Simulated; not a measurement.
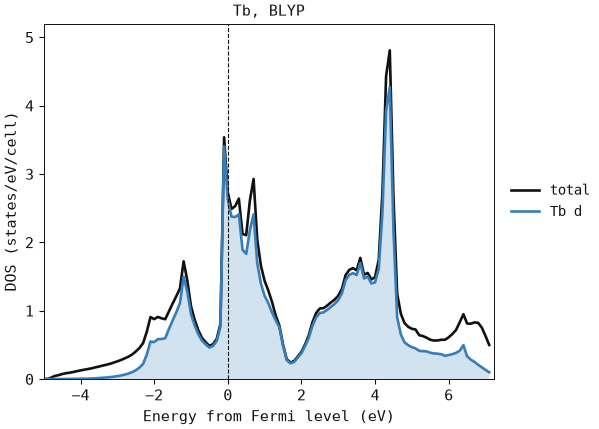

Density of states. Energies are counted from the Fermi level. The partial curves are projected on Löwdin-orthogonalised atomic shells.

System: bcc Tb, space group Im-3m (No. 229), 1 atom in the primitive cell.

Space group Im-3m (No. 229). a = 4.020 Å, b = 4.020 Å, c = 4.020 Å, α = 90.00°, β = 90.00°, γ = 90.00°
```csv
atom,site,symmetry,x,y,z
Tb,2a,m-3m,0.0000,0.0000,0.0000
```

BLYP with D4 dispersion, PseudoDojo 3+ lanthanides, collinear spin, random start that ends with little or no moment, no spin-orbit coupling, 9×9×9 k mesh in the self-consistent step, 680 eV cutoff, Fermi-Dirac smearing of 0.15 eV.

> Metal or insulator, and how many states lie at the Fermi level?

It is a metal. The density of states is about 2.9 per eV and cell at the Fermi level (mean within 0.1 eV) and changes fast nearby: within 0.3 eV it runs from 0.59 to 3.5 per eV and cell.

> Where is the tallest peak in the window, and which states make it?

The tallest peak in the window is at 4.4 eV; by projected weight it is Tb d (90 %).

The density of states comes from the program's own step for it, whose mesh and broadening can differ from those of the self-consistent step. The potentials were made for another functional. The 4f electrons are frozen in the core as for a trivalent ion, so they carry no moment and show no levels. Spin-orbit coupling is left out, which matters for Tb. This isn't the form of Tb at room conditions, which is hcp.

Timing: a run of the calculation behind this needed 11 s (wall time) on one thread of Arm Neoverse V2. Launch command: `dft run input.yaml --threads 1 --pin off --max-ram 2560MiB --backend cpu --events-out ev --progress --plain --runs-dir out`. The host was shared with other jobs. The program was a development build.
